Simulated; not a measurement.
# TiS₂ splits light in two

TiS₂, trigonal, space group P3̄m1 (No. 164); a = 3.412 Å and c = 5.695 Å. The program computed the response with PBEsol+U (U of 4 eV on Ti d), for independent particles, on a mesh of 15 × 15 × 8 k-points with the bands interpolated in between.

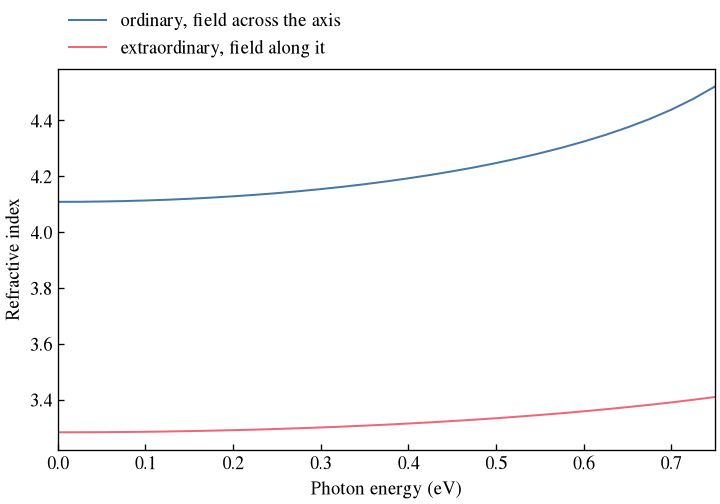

In this calculation the crystal is optically negative below the gap: light polarised along the optic axis sees the lower index, and the difference far below the gap is −0.826. At 0.7 eV, just below the smallest vertical gap of 0.91 eV, it is −1.048. Local fields are left out. They act differently on the two directions and can change the difference.

The smallest gap of all, 0.43 eV, is indirect; the weak absorption that sets in there needs phonons and is missing here. The gap depends on the value chosen for U.

Measured cost: 45 s on 4 threads of Arm Neoverse V1, shared host (SCF, optical response and bands, PBEsol+U, TiS2, 3 atoms, k-mesh 10×10×5, cutoff 420 eV, dense mesh 15×15×8).
